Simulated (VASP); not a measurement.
# PtSe2 (Sudovikovite): phonons from a supercell, part 3 of 3

Wanted: whether PtSe2 (Sudovikovite) is dynamically stable, and its vibrational spectrum. The start is a cell from a database of measured crystal structures.

VASP 6.6.1; PBEsol; plane waves and PAW (Pt, Se).

Still holding for the runs below: The k-mesh is coarse for a metal.

So far. Step 2 (Relax the host): The run ended after 13 ionic steps, 0.025 eV below its first step, once forces and stress met EDIFFG = -0.02. Step 3 (Tight relaxation): The run ended after 6 ionic steps, 0.000 eV below its first step, once forces and stress met EDIFFG = -0.002.

The database entry behind the starting cell has ideal inner coordinates that were not refined, so it need not match the best structure at ambient conditions.

### 4. Force constants in the supercell (continued)

From OUTCAR (step 4):

```text
  LATTYP: Found a hexagonal cell.
 ALAT       =    11.2834080093
 C/A-ratio  =     0.8579704221

The static configuration has the point symmetry D_3d.

 Found      7 irreducible k-points:

   k-points           NKPTS =      7   k-points in BZ     NKDIM =      7   number of bands    NBANDS=    236

   dimension x,y,z NGX =    70 NGY =   70 NGZ =   60
   dimension x,y,z NGXF=   140 NGYF=  140 NGZF=  120

   ENCUT  =  350.0 eV  25.72 Ry    5.07 a.u.  17.21 17.21 14.77*2*pi/ulx,y,z

   NELECT =     396.0000    total number of electrons

 E-fermi :   6.6133

 k-point     1 :       0.0000    0.0000    0.0000
  band No.  band energies     occupation
    ...
    197       5.6038      2.00000
    198       6.5819      1.26244
    199       6.5819      1.26244
    200       6.5823      1.25937
    201       6.5833      1.25111
    202       7.3644     -0.00000
    203       7.3644     -0.00000
    204       7.3698     -0.00000
    205       7.3703     -0.00000
    206       7.3703     -0.00000
    ...

 k-point     2 :       0.3333   -0.0000    0.0000
  band No.  band energies     occupation
    ...
    194       5.6716      2.00000
    195       5.8241      2.00000
    196       5.8247      2.00000
    197       6.0843      2.00118
    198       6.5756      1.31282
    199       6.7409      0.12753
    200       6.7415      0.12501
    201       6.8002     -0.03387
    202       6.8014     -0.03562
    203       7.2062     -0.00023
    ...

  energy-cutoff  :      350.00
  volume of cell :     1067.39
      direct lattice vectors                 reciprocal lattice vectors
    11.283408009  0.000000000  0.000000000     0.088625706  0.051168075  0.000000000
    -5.641704005  9.771717977  0.000000000     0.000000000  0.102336150  0.000000000
     0.000000000  0.000000000  9.680830332     0.000000000  0.000000000  0.103296925

 POSITION                                       TOTAL-FORCE (eV/Angst)
 -----------------------------------------------------------------------------------
      0.00000      0.00000      0.00000        -0.000789     -0.000455     -0.000529
      0.00000      0.00000      4.84042         0.017752      0.010249     -0.037273
     -1.88057      3.25724      0.00000        -0.001703      0.000983     -0.000540
     -1.88057      3.25724      4.84042         0.000918     -0.000530      0.000096
     -3.76114      6.51448      0.00000        -0.000000     -0.001967     -0.000540
     -3.76114      6.51448      4.84042         0.000000      0.001060      0.000096
      3.76114      0.00000      0.00000         0.000789     -0.000455     -0.000529
      3.76114      0.00000      4.84042        -0.017752      0.010249     -0.037273
      1.88057      3.25724      0.00000         0.000000      0.000911     -0.000529
      1.88057      3.25724      4.84042        -0.000000     -0.020498     -0.037273
     -0.00000      6.51448      0.00000        -0.002050     -0.001184      0.000645
     -0.00000      6.51448      4.84042         0.000203      0.000117     -0.000150
      7.52227      0.00000      0.00000         0.000000      0.002367      0.000645
      7.52227      0.00000      4.84042        -0.000000     -0.000235     -0.000150
      5.64170      3.25724      0.00000         0.001703      0.000983     -0.000540
      5.64170      3.25724      4.84042        -0.000918     -0.000530      0.000096
      3.76114      6.51448      0.00000         0.002050     -0.001184      0.000645
      3.76114      6.51448      4.84042        -0.000203      0.000117     -0.000150
      1.88057      1.08575      3.55817        -0.000000      0.000000      0.128965
      1.88057      1.08575      8.41358        -0.000000      0.000000     -0.003943
      0.00000      4.34299      3.57317         0.002128     -0.001317      0.000883
      0.00000      4.34299      8.41358         0.000294      0.000326     -0.001214
     -1.88057      7.60023      3.57317        -0.000077      0.002502      0.000883
     -1.88057      7.60023      8.41358         0.000430      0.000091     -0.001214
      5.64170      1.08575      3.57317        -0.002205     -0.001185      0.000883
      5.64170      1.08575      8.41358         0.000136     -0.000418     -0.001214
      3.76114      4.34299      3.57317        -0.002128     -0.001317      0.000883
      3.76114      4.34299      8.41358        -0.000294      0.000326     -0.001214
      1.88057      7.60023      3.57317        -0.000000      0.000000     -0.003075
      1.88057      7.60023      8.41358        -0.000000      0.000000     -0.006123
      9.40284      1.08575      3.57317         0.002205     -0.001185      0.000883
      9.40284      1.08575      8.41358        -0.000136     -0.000418     -0.001214
      7.52227      4.34299      3.57317        -0.000000      0.000000     -0.005067
      7.52227      4.34299      8.41358        -0.000000      0.000000     -0.008136
      5.64170      7.60023      3.57317         0.000077      0.002502      0.000883
      5.64170      7.60023      8.41358        -0.000430      0.000091     -0.001214
      0.00000      2.17149      1.26725        -0.001265      0.000730      0.000760
      0.00000      2.17149      6.10766         0.009765     -0.005638     -0.009666
[...]
-----------------------------------------------------------------------------------
[...]
-0.000000  6.514479  0.000000     0.141317    0.043823    0.000000
     -0.000000  6.514479  4.840415    -0.141317   -0.043823    0.000000
      7.522272  0.000000  0.000000     0.141317    0.043823    0.000000
      7.522272  0.000000  4.840415    -0.141317   -0.043823    0.000000
      5.641704  3.257239  0.000000     0.141317    0.043823    0.000000
      5.641704  3.257239  4.840415    -0.141317   -0.043823   -0.000000
      3.761136  6.514479  0.000000     0.141317    0.043823    0.000000
      3.761136  6.514479  4.840415    -0.141317   -0.043823    0.000000
      1.880568  1.085746  3.573166     0.123918    0.038428    0.000000
      1.880568  1.085746  8.413581    -0.123918   -0.038428   -0.000000
      0.000000  4.342986  3.573166     0.123918    0.038428    0.000000
      0.000000  4.342986  8.413581    -0.123918   -0.038428    0.000000
     -1.880568  7.600225  3.573166     0.123918    0.038428   -0.000000
     -1.880568  7.600225  8.413581    -0.123918   -0.038428    0.000000
      5.641704  1.085746  3.573166     0.123918    0.038428   -0.000000
      5.641704  1.085746  8.413581    -0.123918   -0.038428    0.000000
      3.761136  4.342986  3.573166     0.123918    0.038428   -0.000000
      3.761136  4.342986  8.413581    -0.123918   -0.038428    0.000000
      1.880568  7.600225  3.573166     0.123918    0.038428    0.000000
      1.880568  7.600225  8.413581    -0.123918   -0.038428    0.000000
      9.402840  1.085746  3.573166     0.123918    0.038428   -0.000000
      9.402840  1.085746  8.413581    -0.123918   -0.038428    0.000000
      7.522272  4.342986  3.573166     0.123918    0.038428    0.000000
      7.522272  4.342986  8.413581    -0.123918   -0.038428    0.000000
      5.641704  7.600225  3.573166     0.123918    0.038428    0.000000
      5.641704  7.600225  8.413581    -0.123918   -0.038428    0.000000
      0.000000  2.171493  1.267249    -0.123918   -0.038428    0.000000
      0.000000  2.171493  6.107664     0.123918    0.038428    0.000000
[...]
3.761136  8.685972  1.267249    -0.123918   -0.038428    0.000000
      3.761136  8.685972  6.107664     0.123918    0.038428   -0.000000

   2 f  =    6.911550 THz    43.426551 2PiTHz  230.544498 cm-1    28.583862 meV
             X         Y         Z           dx          dy          dz
      0.000000  0.000000  0.000000    -0.043823    0.141317   -0.000000
      0.000000  0.000000  4.840415     0.043823   -0.141317    0.000000
     -1.880568  3.257239  0.000000    -0.043823    0.141317    0.000000
     -1.880568  3.257239  4.840415     0.043823   -0.141317    0.000000
     -3.761136  6.514479  0.000000    -0.043823    0.141317   -0.000000
     -3.761136  6.514479  4.840415     0.043823   -0.141317    0.000000
      3.761136  0.000000  0.000000    -0.043823    0.141317   -0.000000
      3.761136  0.000000  4.840415     0.043823   -0.141317    0.000000
      1.880568  3.257239  0.000000    -0.043823    0.141317   -0.000000
      1.880568  3.257239  4.840415     0.043823   -0.141317   -0.000000
     -0.000000  6.514479  0.000000    -0.043823    0.141317   -0.000000
     -0.000000  6.514479  4.840415     0.043823   -0.141317    0.000000
      7.522272  0.000000  0.000000    -0.043823    0.141317    0.000000
      7.522272  0.000000  4.840415     0.043823   -0.141317    0.000000
      5.641704  3.257239  0.000000    -0.043823    0.141317   -0.000000
      5.641704  3.257239  4.840415     0.043823   -0.141317    0.000000
      3.761136  6.514479  0.000000    -0.043823    0.141317    0.000000
      3.761136  6.514479  4.840415     0.043823   -0.141317    0.000000
      1.880568  1.085746  3.573166    -0.038428    0.123918   -0.000000
      1.880568  1.085746  8.413581     0.038428   -0.123918    0.000000
      0.000000  4.342986  3.573166    -0.038428    0.123918    0.000000
      0.000000  4.342986  8.413581     0.038428   -0.123918    0.000000
     -1.880568  7.600225  3.573166    -0.038428    0.123918    0.000000
     -1.880568  7.600225  8.413581     0.038428   -0.123918    0.000000
      5.641704  1.085746  3.573166    -0.038428    0.123918   -0.000000
      5.641704  1.085746  8.413581     0.038428   -0.123918    0.000000
      3.761136  4.342986  3.573166    -0.038428    0.123918   -0.000000
      3.761136  4.342986  8.413581     0.038428   -0.123918   -0.000000
      1.880568  7.600225  3.573166    -0.038428    0.123918   -0.000000
      1.880568  7.600225  8.413581     0.038428   -0.123918   -0.000000
      9.402840  1.085746  3.573166    -0.038428    0.123918   -0.000000
      9.402840  1.085746  8.413581     0.038428   -0.123918   -0.000000
      7.522272  4.342986  3.573166    -0.038428    0.123918   -0.000000
      7.522272  4.342986  8.413581     0.038428   -0.123918   -0.000000
      5.641704  7.600225  3.573166    -0.038428    0.123918   -0.000000
      5.641704  7.600225  8.413581     0.038428   -0.123918   -0.000000
      0.000000  2.171493  1.267249     0.038428   -0.123918    0.000000
      0.000000  2.171493  6.107664    -0.038428    0.123918   -0.000000
[...]
3.761136  8.685972  1.267249     0.038428   -0.123918    0.000000
      3.761136  8.685972  6.107664    -0.038428    0.123918   -0.000000

   3 f  =    6.701684 THz    42.107923 2PiTHz  223.544120 cm-1    27.715926 meV
             X         Y         Z           dx          dy          dz
    [... 9114 further lines ...]
      5.641704  5.428732  6.107664    -0.000000   -0.000000   -0.111511
      3.761136  8.685972  1.267249    -0.000000   -0.000000   -0.111511
      3.761136  8.685972  6.107664    -0.000000   -0.000000   -0.111511

 ELASTIC MODULI CONTR FROM IONIC RELAXATION (kBar)
 Direction    XX          YY          ZZ          XY          YZ          ZX
 --------------------------------------------------------------------------------
 XX           0.0000      0.0000      0.0000      0.0000      0.0000      0.0000
 YY           0.0000      0.0000      0.0000      0.0000      0.0000      0.0000
 ZZ           0.0000      0.0000      0.0000      0.0000      0.0000      0.0000
 XY           0.0000      0.0000      0.0000      0.0000      0.0000      0.0000
 YZ           0.0000      0.0000      0.0000      0.0000      0.0000      0.0000
 ZX           0.0000      0.0000      0.0000      0.0000      0.0000      0.0000
 --------------------------------------------------------------------------------

[... 1 part as in an earlier step ...]

[... 7 further parts left out ...]
```

The last energy, forces, stress and levels in OUTCAR belong to the last displaced cell, not to the cell of POSCAR.

This step gave:

```
electrons          : 396
lowest frequency   : -2.33e-6 cm⁻¹
highest frequency  : 230.5 cm⁻¹
dynamically stable : yes
zero point energy  : 30.07 meV/atom
heat capacity 300  : 23.60 J/K/mol of atoms
entropy 300        : 34.10 J/K/mol of atoms
```

No long-range dipole term. Phonon branches along the path, in cm⁻¹:

```
    point  branch 1  branch 2  branch 3  branch 4  branch 5  branch 6  branch 7  branch 8  branch 9
        Γ         0         0         0       163       163       205       214       214       218
        M       100       104       148       152       160       203       205       215       226
        K        95       127       127       152       152       201       201       204       209
        Γ         0         0         0       163       163       205       214       214       218
        A        43        43        52       172       172       198       224       231       231
        L        92        97       151       153       156       204       204       213       218
        H       102       142       142       169       169       206       209       211       211
        A        43        43        52       172       172       198       224       231       231
jump to L        92        97       151       153       156       204       204       213       218
        M       100       104       148       152       160       203       205       215       226
jump to K        95       127       127       152       152       201       201       204       209
        H       102       142       142       169       169       206       209       211       211
```

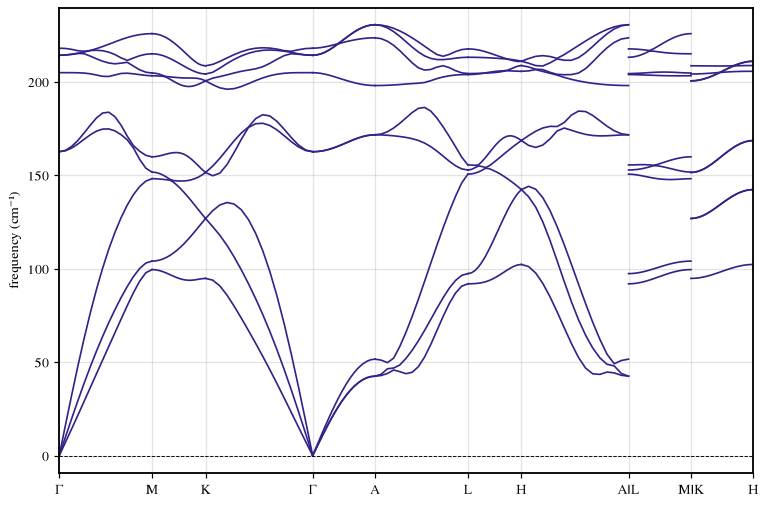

Phonon branches along the path.

The phonon density of states has structure finer than the step of the table below, so its rows give means over 20 cm⁻¹, whole bins alone (the curve runs from -26.7 to 256 cm⁻¹). Peaks (cm⁻¹: height): 94.7: 0.0494, 170.8: 0.0891, 213.5: 0.181.

Phonon density of states against frequency; means over each step:

```
frequency (cm⁻¹)  phonon density of states (states/cm⁻¹/cell)
               0                                       8.5e-5
              20                                      0.00226
              40                                       0.0150
              60                                       0.0220
              80                                       0.0314
             100                                       0.0361
             120                                       0.0190
             140                                       0.0241
             160                                       0.0517
             180                                       0.0481
             200                                       0.0991
             220                                        0.100
             240                                       5.5e-4
```

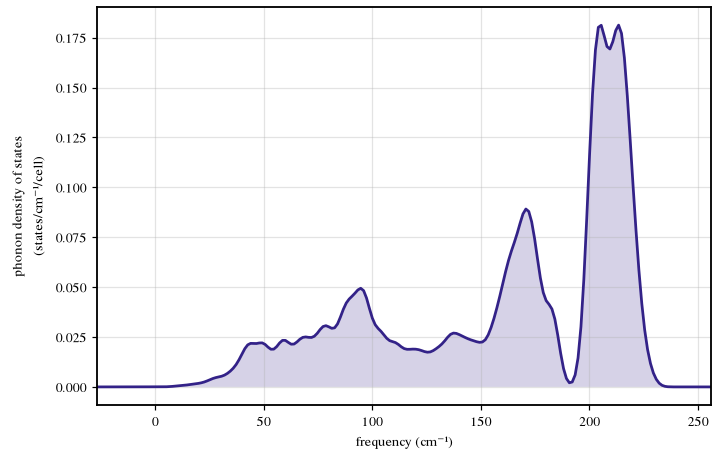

Phonon density of states against frequency.

The heat capacity at constant volume by temperature:

```
temperature (K)  heat capacity at constant volume (J/K/mol of atoms)
              0                                                    0
             75                                                 12.2
            150                                                 20.2
            225                                                 22.6
            300                                                 23.6
            375                                                 24.1
            450                                                 24.3
            550                                                 24.5
            625                                                 24.6
            700                                                 24.7
            775                                                 24.7
            850                                                 24.8
            925                                                 24.8
           1000                                                 24.8
```

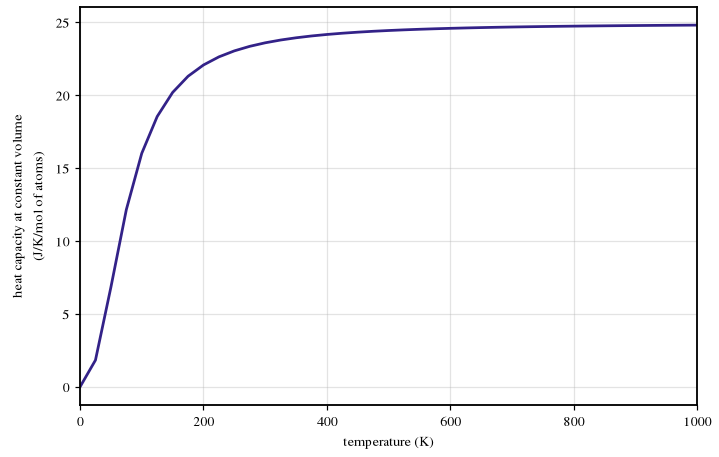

Heat capacity at constant volume against temperature.

Table of vibrational entropy by temperature:

```
temperature (K)  vibrational entropy (J/K/mol of atoms)
              0                                       0
             75                                    7.23
            150                                    18.7
            225                                    27.4
            300                                    34.1
            375                                    39.4
            450                                    43.8
            550                                    48.7
            625                                    51.9
            700                                    54.7
            775                                    57.2
            850                                    59.5
            925                                    61.6
           1000                                    63.5
```

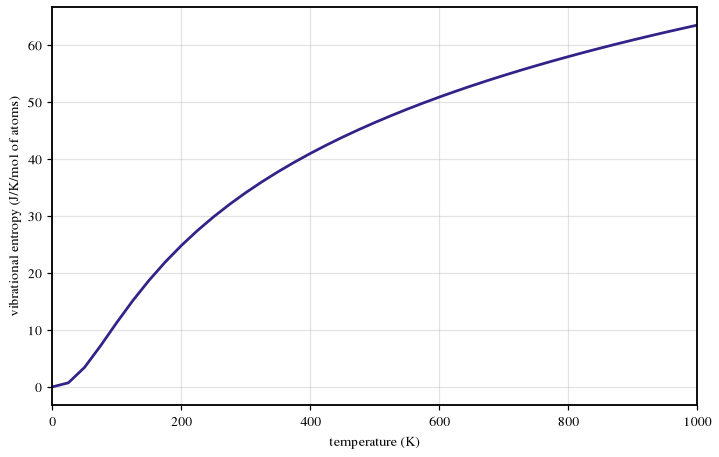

Vibrational entropy, plotted against temperature.

### 5. Summary of results

| Quantity | Value |
| --- | --- |
| highest frequency | 231 cm⁻¹ |
| lowest frequency | -2.3e-6 cm⁻¹ |
| zero point energy | 30.1 meV/atom |
| heat capacity 300 | 23.6 J/K/mol of atoms |
| entropy 300 | 34.1 J/K/mol of atoms |

The spectrum reaches 231 cm⁻¹, and its lowest point lies at 0 cm⁻¹. No mode is imaginary, so the structure is a local minimum as far as this supercell can tell. Frequencies between the wave vectors that fit the supercell are interpolated.

What the underlying runs cost (VASP, PBEsol, PtSe2, cutoff 350 eV), all on 4 MPI ranks of AMD EPYC 7R43 (Zen 3), shared host:

| run | atoms | k-mesh | wall time |
| --- | --- | --- | --- |
| cell relaxation | 3 | 6×6×4 | 30 s |
| cell relaxation | 3 | 10×10×7 | 40 s |
| finite displacements | 54 | 3×3×3 | 67 min |

[Lines on the potential files, build, host, timing and source positions are cut from VASP's logs without a mark.]

[Logs are printed without paths, hosts, clocks, repeated set-up lines and the standing remarks that a program may print on its own settings, such as how far it seeks lower states.]

[Hosts, paths, dates, database ids (printed as entryN), source tags and the programs' standing remarks are cut or masked in the printed files.]

[Runs that stopped without an error message from VASP are left out.]
